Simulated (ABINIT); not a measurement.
## BaTiO₃: dielectric calculation (part 1 of 3)

System: BaTiO₃ (R3m, 5 atoms in the cell).
Method: Kohn-Sham DFT of a periodic cell, LDA, PseudoDojo NC SR LDA v0.4 stringent, no spin polarisation (ABINIT 10.8.3).

The structure derives from an entry of the Crystallography Open Database.

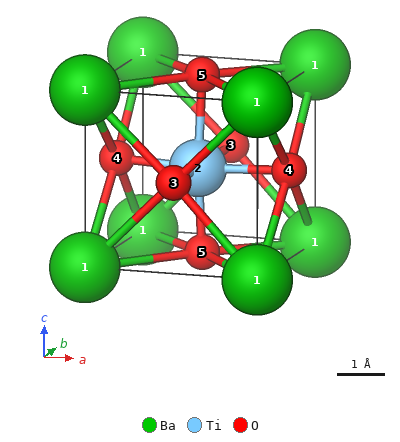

Fig. 1: The structure as given in the input (ball-and-stick view of the cell of the calculation, seen slightly off an axis; atoms are numbered from 1 in the order of the input). An atom can appear more than once, as a periodic image.

Input file:
```
ndtset 3

pp_dirpath "./"
pseudos "Ba.upf, Ti.upf, O.upf"

acell 3*1.0 Angstrom
rprim
     2.7912448700     1.6115259800     2.2833247600
    -2.7912448700     1.6115259800     2.2833247600
     0.0000000000    -3.2230519500     2.2833247600
ntypat 3
znucl 56 22 8
natom 5
typat 1 2 3 3 3
chkprim 0
chksymtnons 0
tolsym 1.0e-6
xred
  -0.0008938700  -0.0008938700  -0.0008938700
   0.4899670600   0.4899670600   0.4899670600
   0.5085429400   0.0130409400   0.5085429400
   0.0130409400   0.5085429400   0.5085429400
   0.5085429400   0.5085429400   0.0130409400

ecut 46.0
ecutsm 0.5

ngkpt 6 6 6
nshiftk 1
shiftk 0.0 0.0 0.0

ixc 7

nband 20
occopt 1

nstep 80
diemac 6.0

prteig 0
prtebands 0
prtwf 0
prtden 0
prtpot 0

kptopt1 1
tolvrs1 1.0e-15
prtwf1 1

iscf2 -3
rfelfd2 2
rfdir2 1 1 1
getwfk2 1
kptopt2 2
nqpt2 1
qpt2 0.0 0.0 0.0
tolwfr2 1.0e-18
prtwf2 1

rfelfd3 3
rfdir3 1 1 1
getwfk3 1
getddk3 2
kptopt3 2
nqpt3 1
qpt3 0.0 0.0 0.0
tolvrs3 1.0e-8
```

File mrgddb.in:
```
merged_DDB
BaTiO3
2
runo_DS1_DDB
runo_DS3_DDB
```

File anaddb.abi:
```
ddb_filepath "merged_DDB"
output_file "anaddb.abo"
outdata_prefix "ana"
asr 1
chneut 1
dipdip 1
dieflag 2
enunit 0
```

Command:
```bash
mpirun --bind-to none -np 4 abinit run.abi > log 2>&1
mrgddb < mrgddb.in > mrgddb.log 2>&1
anaddb anaddb.abi > anaddb.log 2>&1
```

Log:
```
.Version 10.8.3 of ABINIT
 DATASET    1 : space group R3 m (#160); Bravais hR (rhombohedral)
================================================================================
 Values of the parameters that define the memory need for DATASET  1.
     intxc =       0    ionmov =       0      iscf =       7    lmnmax =       6
     lnmax =       6     mgfft =      48  mpssoang =       3    mqgrid =    3001
     natom =       5  nloc_mem =       1    nspden =       1   nspinor =       1
    nsppol =       1      nsym =       6    n1xccc =    2501    ntypat =       3
    occopt =       1   xclevel =       1
       mpw =        6218          nfft =      110592          nkpt =          32
================================================================================
================================================================================

 DATASET    2 : space group R3 m (#160); Bravais hR (rhombohedral)
================================================================================
 Values of the parameters that define the memory need for DATASET  2 (RF).
     intxc =       0      iscf =      -3    lmnmax =       6     lnmax =       6
     mgfft =      48  mpssoang =       3    mqgrid =    3001     natom =       5
  nloc_mem =       1    nspden =       1   nspinor =       1    nsppol =       1
      nsym =       6    n1xccc =    2501    ntypat =       3    occopt =       1
   xclevel =       1
      nfft =      110592          nkpt =         112
================================================================================
================================================================================

 DATASET    3 : space group R3 m (#160); Bravais hR (rhombohedral)
================================================================================
 Values of the parameters that define the memory need for DATASET  3 (RF).
     intxc =       0      iscf =       7    lmnmax =       6     lnmax =       6
     mgfft =      48  mpssoang =       3    mqgrid =    3001     natom =       5
  nloc_mem =       1    nspden =       1   nspinor =       1    nsppol =       1
      nsym =       6    n1xccc =    2501    ntypat =       3    occopt =       1
   xclevel =       1
      nfft =      110592          nkpt =         112
================================================================================
================================================================================

--------------------------------------------------------------------------------
------------- Echo of variables that govern the present computation ------------
--------------------------------------------------------------------------------
 -outvars: echo values of preprocessed input variables --------
            acell      1.8897261259E+00  1.8897261259E+00  1.8897261259E+00 Bohr
              amu      1.37327000E+02  4.78800000E+01  1.59994000E+01
          chkprim           0
      chksymtnons           0
           diemac      6.00000000E+00
             ecut      4.60000000E+01 Hartree
           ecutsm      5.00000000E-01 Hartree
           getddk1          0
           getddk2          0
           getddk3          2
           getwfk1          0
           getwfk2          1
           getwfk3          1
             iscf1          7
             iscf2         -3
             iscf3          7
                       outvar_i_n : Printing only first  50 k-points.
              ixc           7
           jdtset        1    2    3
                       outvar_i_n : Printing only first  50 k-points.
           kptopt1          1
           kptopt2          2
           kptopt3          2
         kptrlatt        6    0    0      0    6    0      0    0    6
          kptrlen      4.47852689E+01
            natom           5
            nband1         20
            nband2         20
            nband3         20
           ndtset           3
            ngfft          48      48      48
             nkpt1         32
             nkpt2        112
             nkpt3        112
             nqpt1          0
             nqpt2          1
             nqpt3          1
            nstep          80
             nsym           6
           ntypat           3
        optdriver1          0
        optdriver2          1
        optdriver3          1
           prtden           0
        prtebands           0
           prteig           0
            prtwf1          1
            prtwf2          1
            prtwf3          0
           rfelfd1          0
           rfelfd2          2
           rfelfd3          3
            rprim      2.7912448700E+00  1.6115259800E+00  2.2833247600E+00
                      -2.7912448700E+00  1.6115259800E+00  2.2833247600E+00
                       0.0000000000E+00 -3.2230519500E+00  2.2833247600E+00
          spgroup         160
           tolsym      1.00000000E-06
           tolvrs1     1.00000000E-15
           tolvrs2     0.00000000E+00
           tolvrs3     1.00000000E-08
           tolwfr1     0.00000000E+00
           tolwfr2     1.00000000E-18
           tolwfr3     0.00000000E+00
            typat      1  2  3  3  3
                       outvars : Printing only first  50 k-points.
           xangst     -4.4684581655E-19 -8.9386997146E-12 -6.1229865097E-03
                       1.6291006971E-16  4.8996706197E-09  3.3562617590E+00
                       1.3830674156E+00 -7.9851434106E-01  2.3521140740E+00
                      -1.3830674156E+00 -7.9851434106E-01  2.3521140740E+00
                      -1.1047320898E-16  1.5970286924E+00  2.3521140740E+00
            xcart     -8.4441621378E-19 -1.6891694382E-11 -1.1570767576E-02
                       3.0785541491E-16  9.2590355783E-09  6.3424155315E+00
                       2.6136186291E+00 -1.5089734122E+00  4.4448514168E+00
                      -2.6136186291E+00 -1.5089734122E+00  4.4448514168E+00
                      -2.0876410922E-16  3.0179468439E+00  4.4448514168E+00
             xred     -8.9387000000E-04 -8.9387000000E-04 -8.9387000000E-04
                       4.8996706000E-01  4.8996706000E-01  4.8996706000E-01
                       5.0854294000E-01  1.3040940000E-02  5.0854294000E-01
                       1.3040940000E-02  5.0854294000E-01  5.0854294000E-01
                       5.0854294000E-01  5.0854294000E-01  1.3040940000E-02
            znucl       56.00000   22.00000    8.00000

================================================================================

 chkinp: Checking input parameters for consistency, jdtset=   1.

 chkinp: Checking input parameters for consistency, jdtset=   2.

 chkinp: Checking input parameters for consistency, jdtset=   3.

================================================================================
== DATASET  1 ==================================================================

--- !DatasetInfo
iteration_state: {dtset: 1, }
dimensions: {natom: 5, nkpt: 32, mband: 20, nsppol: 1, nspinor: 1, nspden: 1, mpw: 6218, }
cutoff_energies: {ecut:  46.0, pawecutdg:  -1.0, }
electrons: {nelect:   4.00000000E+01, charge:   0.00000000E+00, occopt:   1.00000000E+00, tsmear:   1.00000000E-02, }
meta: {optdriver: 0, ionmov: 0, optcell: 0, iscf: 7, paral_kgb: 0, }
...

 Exchange-correlation functional for the present dataset will be:
  LDA: Perdew-Wang 92 LSD fit to Ceperley-Alder data - ixc=7
  J.P.Perdew and Y.Wang, PRB 45, 13244 (1992)

 Real(R)+Recip(G) space primitive vectors, cartesian coordinates (Bohr,Bohr^-1):
 R(1)=  5.2746884  3.0453427  4.3148585  G(1)=  0.0947923  0.0547284  0.0772524
 R(2)= -5.2746884  3.0453427  4.3148585  G(2)= -0.0947923  0.0547284  0.0772524
 R(3)=  0.0000000 -6.0906855  4.3148585  G(3)=  0.0000000 -0.1094568  0.0772524
 Unit cell volume ucvol=  4.1586348E+02 bohr^3
 Angles (23,13,12)=  8.99282408E+01  8.99282408E+01  8.99282408E+01 degrees

 getcut: wavevector=  0.0000  0.0000  0.0000  ngfft=  48  48  48
         ecut(hartree)=     46.000   => boxcut(ratio)=   2.10627

--- Pseudopotential description ------------------------------------------------
- pspini: atom type   1  psp file is ./Ba.upf
  56.00000  10.00000  180309                  znucl, zion, pspdat
12 -1012 2 -1 1912                            pspcod,pspxc,lmax,lloc,mmax
     nproj     2     2     2

- pspini: atom type   2  psp file is ./Ti.upf
  22.00000  12.00000  180309                  znucl, zion, pspdat
12 -1012 2 -1 1568                            pspcod,pspxc,lmax,lloc,mmax
     nproj     2     2     2

- pspini: atom type   3  psp file is ./O.upf
   8.00000   6.00000  201201                  znucl, zion, pspdat
12 -1012 2 -1 926                             pspcod,pspxc,lmax,lloc,mmax
     nproj     2     2     1

   2.38124525E+03                                ecore*ucvol(ha*bohr**3)
--------------------------------------------------------------------------------

================================================================================

--- !BeginCycle
iteration_state: {dtset: 1, }
solver: {iscf: 7, nstep: 80, nline: 4, wfoptalg: 0, }
tolerances: {tolvrs: 1.00E-15, }
...

     iter   Etot(hartree)      deltaE(h)  residm     vres2
 ETOT  1  -136.87183615242    -1.369E+02 2.745E-01 1.619E+03
 ETOT  2  -134.32499505790     2.547E+00 4.310E-02 1.462E+04
 ETOT  3  -137.39749240572    -3.072E+00 5.497E-02 2.256E+02
 ETOT  4  -137.41498175898    -1.749E-02 3.317E-02 1.722E+02
 ETOT  5  -137.44856880189    -3.359E-02 1.605E-03 2.136E+01
 ETOT  6  -137.45013717717    -1.568E-03 7.694E-04 9.172E+00
 ETOT  7  -137.45180075505    -1.664E-03 5.618E-05 3.585E-01
 ETOT  8  -137.45191158168    -1.108E-04 6.056E-05 3.954E-02
 ETOT  9  -137.45192130345    -9.722E-06 7.736E-06 7.965E-03
 ETOT 10  -137.45192408848    -2.785E-06 5.370E-06 1.453E-04
 ETOT 11  -137.45192431899    -2.305E-07 1.037E-06 1.934E-04
 ETOT 12  -137.45192439765    -7.866E-08 5.845E-07 5.358E-05
 ETOT 13  -137.45192442060    -2.295E-08 1.258E-07 4.957E-07
 ETOT 14  -137.45192442570    -5.100E-09 6.800E-08 5.391E-08
 ETOT 15  -137.45192442729    -1.586E-09 1.537E-08 1.078E-07
 ETOT 16  -137.45192442782    -5.354E-10 8.092E-09 4.861E-09
 ETOT 17  -137.45192442800    -1.754E-10 1.938E-09 4.251E-09
 ETOT 18  -137.45192442806    -6.216E-11 9.786E-10 3.272E-09
 ETOT 19  -137.45192442808    -1.813E-11 2.453E-10 2.351E-09
 ETOT 20  -137.45192442808    -3.809E-12 1.059E-10 9.445E-11
 ETOT 21  -137.45192442809    -5.855E-12 3.118E-11 2.096E-11
 ETOT 22  -137.45192442809    -5.684E-14 1.335E-11 1.687E-11
 ETOT 23  -137.45192442809     2.331E-12 3.951E-12 1.160E-12
 ETOT 24  -137.45192442809    -4.036E-12 1.692E-12 1.229E-12
 ETOT 25  -137.45192442809    -7.105E-13 5.035E-13 3.085E-13
 ETOT 26  -137.45192442809     4.349E-12 2.155E-13 1.898E-13
 ETOT 27  -137.45192442809    -2.302E-12 6.411E-14 5.199E-14
 ETOT 28  -137.45192442809    -3.411E-13 2.752E-14 1.537E-14
 ETOT 29  -137.45192442809     1.961E-12 8.196E-15 1.145E-15
 ETOT 30  -137.45192442809    -3.524E-12 3.524E-15 2.714E-15
 ETOT 31  -137.45192442809     2.615E-12 1.048E-15 2.272E-15
 ETOT 32  -137.45192442809    -1.791E-12 4.519E-16 4.504E-15
 ETOT 33  -137.45192442809     9.663E-13 1.393E-16 1.776E-15
 ETOT 34  -137.45192442809    -7.958E-13 5.904E-17 1.652E-15
 ETOT 35  -137.45192442809     1.393E-12 2.208E-17 1.022E-15
 ETOT 36  -137.45192442809    -1.023E-12 9.498E-18 7.402E-16

 At SCF step   36       vres2   =  7.40E-16 < tolvrs=  1.00E-15 =>converged.

 Cartesian components of stress tensor (hartree/bohr^3)
  sigma(1 1)=  1.40889893E-07  sigma(3 2)= -2.01010180E-11
  sigma(2 2)=  1.40896763E-07  sigma(3 1)=  0.00000000E+00
  sigma(3 3)= -3.85159263E-08  sigma(2 1)=  0.00000000E+00

--- !ResultsGS
iteration_state: {dtset: 1, }
comment   : Summary of ground state results
lattice_vectors:
- [  5.2746884,   3.0453427,   4.3148585, ]
- [ -5.2746884,   3.0453427,   4.3148585, ]
- [  0.0000000,  -6.0906855,   4.3148585, ]
lattice_lengths: [   7.46421,    7.46421,    7.46421, ]
lattice_angles: [ 89.928,  89.928,  89.928, ] # degrees, (23, 13, 12)
lattice_volume:   4.1586348E+02
convergence: {deltae: -1.023E-12, res2:  7.402E-16, residm:  9.498E-18, diffor: null, }
etotal    :  -1.37451924E+02
entropy   :   0.00000000E+00
fermie    :   2.45217039E-01
cartesian_stress_tensor: # hartree/bohr^3
- [  1.40889893E-07,   0.00000000E+00,   0.00000000E+00, ]
- [  0.00000000E+00,   1.40896763E-07,  -2.01010180E-11, ]
- [  0.00000000E+00,  -2.01010180E-11,  -3.85159263E-08, ]
pressure_GPa:  -2.3858E-03
xred      :
- [ -8.9387E-04,  -8.9387E-04,  -8.9387E-04, Ba]
- [  4.8997E-01,   4.8997E-01,   4.8997E-01, Ti]
- [  5.0854E-01,   1.3041E-02,   5.0854E-01,  O]
- [  1.3041E-02,   5.0854E-01,   5.0854E-01,  O]
- [  5.0854E-01,   5.0854E-01,   1.3041E-02,  O]
cartesian_forces: # hartree/bohr
- [ -1.50501584E-21,  -6.46228869E-21,   2.25526810E-05, ]
- [ -2.50944940E-21,   2.65666751E-20,   3.15448073E-04, ]
- [ -1.22330278E-05,   7.06274189E-06,  -1.12666918E-04, ]
- [  1.22330278E-05,   7.06274189E-06,  -1.12666918E-04, ]
- [  9.67304250E-21,  -1.41254838E-05,  -1.12666918E-04, ]
force_length_stats: {min:   2.25526810E-05, max:   3.15448073E-04, mean:   1.35729520E-04, }
...

 Integrated electronic density in atomic spheres:
 ------------------------------------------------
 Atom  Sphere_radius  Integrated_density
    1        2.00000          5.28463227
    2        2.00000          9.48948518
    3        2.00000          6.22882172
    4        2.00000          6.22882172
    5        2.00000          6.22882172
================================================================================

 ----iterations are completed or convergence reached----
```
